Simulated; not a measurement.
# Atomic motion in the optical modes of TiO₂

Anatase (TiO₂, space group I4₁/amd, No. 141). Drawn is one of the zone-centre modes. The arrows give direction and relative size of each atom's displacement. Modes computed with LDA by linear response, at the computed lattice constants.

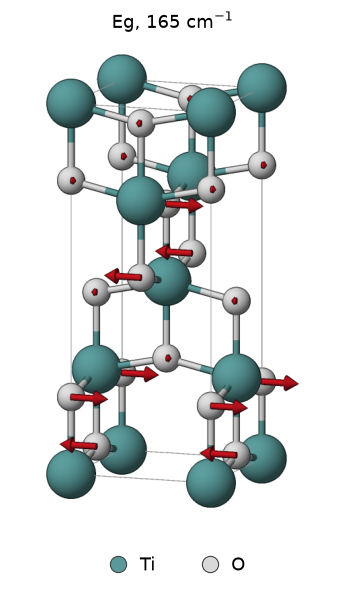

The Eg mode at 165 cm⁻¹ is twofold, so the motion can also point elsewhere; in it O has 96 % of the kinetic energy.

The run (DFPT phonons, LDA, TiO2, 6 atoms, k-mesh 10×10×10, cutoff 420 eV) took 16 s on 8 threads of AMD EPYC 9R45 (Zen 5), shared host.
